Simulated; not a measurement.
# ZnAu: phonon dispersion

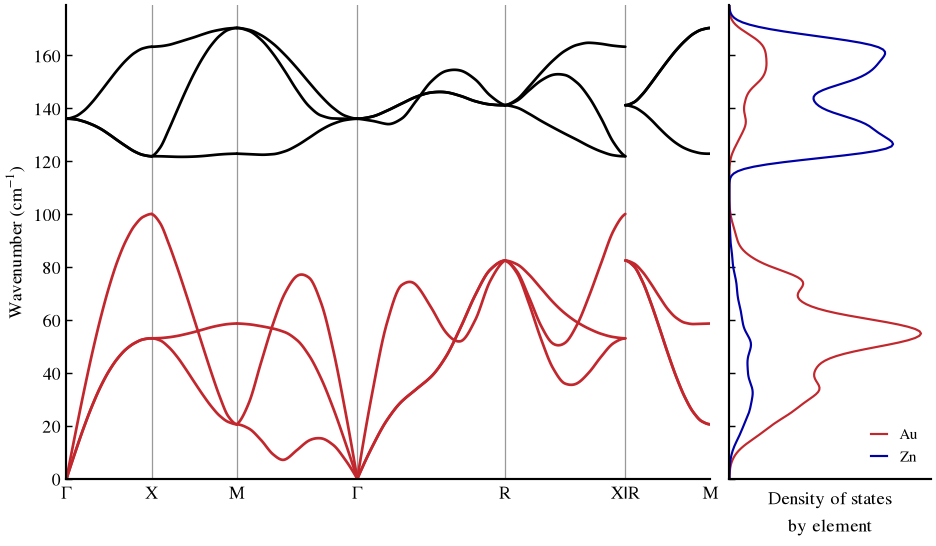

ZnAu (space group Pm3̄m, No. 221), with a = 3.148 Å. Frequencies computed with r²SCAN by density-functional perturbation theory on 4 × 4 × 4 wavevectors (a plane-wave cutoff of 500 eV and 16 × 16 × 16 k-points), at the computed lattice constants. Acoustic and optical branches have colours of their own. The density of states is smoothed a little.

Six branches are drawn, three for each of the two atoms of the primitive cell. The highest frequency on these lines is 170 cm⁻¹, at M. A gap from 100 to 122 cm⁻¹ parts the acoustic from the optical branches. Under the gap Au carries about 85 % of the kinetic energy, over it Zn carries about 85 %. The slopes of the acoustic branches next to Γ give speeds of sound towards X of 1.8 km/s for the two transverse waves and 3.1 km/s for the longitudinal one. Along Γ–X, for example, the two lowest branches coincide: they are the transverse acoustic pair, which reaches 53.1 cm⁻¹ at X. The zero-point energy comes to 18.1 meV per atom.

The run (DFPT phonons, r2SCAN, ZnAu, 2 atoms, k-mesh 16×16×16, cutoff 500 eV, q-mesh 4×4×4) took 1.7 h on 4 threads of Intel Xeon at 2.50GHz (Skylake/Cascade Lake), shared host.
